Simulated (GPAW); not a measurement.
# Surface bands of Pb(100)

A slab of Pb (space group Fm3̄m) with (100) faces, 6 atomic planes thick (a = 3.500 Å in the plane). The left map weighs each state by its share in the outer layers of one face and the vacuum above them, the right one by its share in a slice in the middle. Calculated in GPAW with the PBEsol functional (a plane-wave cutoff of 420 eV and 16 × 16 × 1 k-points). Zero is the Fermi level.

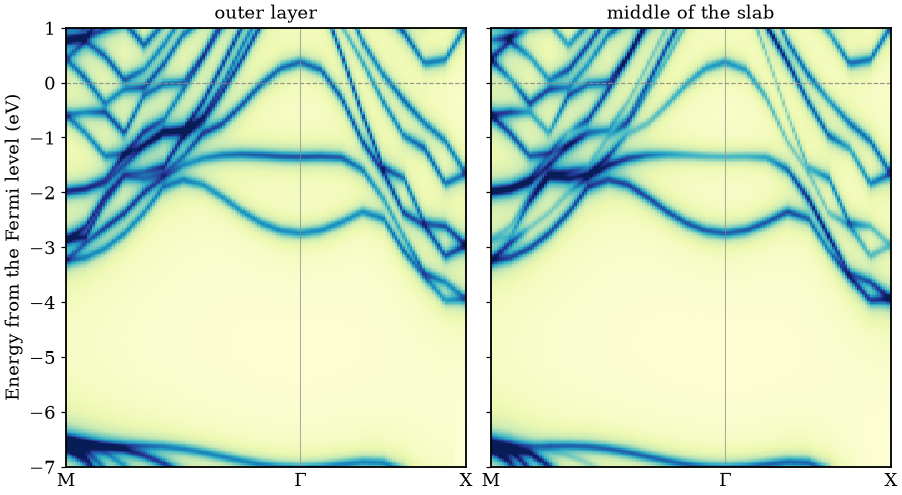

Some levels at the labelled points lean to the surface, such as the one at −2.87 eV at M with 90 % in the outer regions and 10 % in the middle one.

| point | energy (eV) | weight in the two outer regions (%) | weight in the middle region (%) |
| --- | --- | --- | --- |
| M | −2.87 | 90 | 10 |
| M | 0.77 | 88 | 11 |
| X | −2.97 | 88 | 12 |
| M | −6.51 | 87 | 12 |

In a film of 6 planes a surface state's tails reach the middle, and a standing wave with a node there has little weight in it, so the two are hard to tell apart. For comparison, half of all levels shown have more than 62 % of their weight in the outer regions and more than 38 % in the middle one.

Bulk bands come out as bundles of lines, one for each standing wave across the film, where a thick crystal would show a filled area. For this picture levels are drawn 140 meV wide (full width at half height), and joined by number between the computed points, so a crossing can look like a narrow gap; dark means much weight. Each panel has its own colour scale. Spin–orbit coupling is left out. It splits the 6p states of Pb by over 1 eV, so the real states there look different.

Run time: 4.2 min on 4 MPI ranks of Intel Xeon 6975P-C (Granite Rapids), shared host (GPAW, SCF and bands, PBEsol, Pb, 6 atoms, k-mesh 16×16×1, cutoff 420 eV).
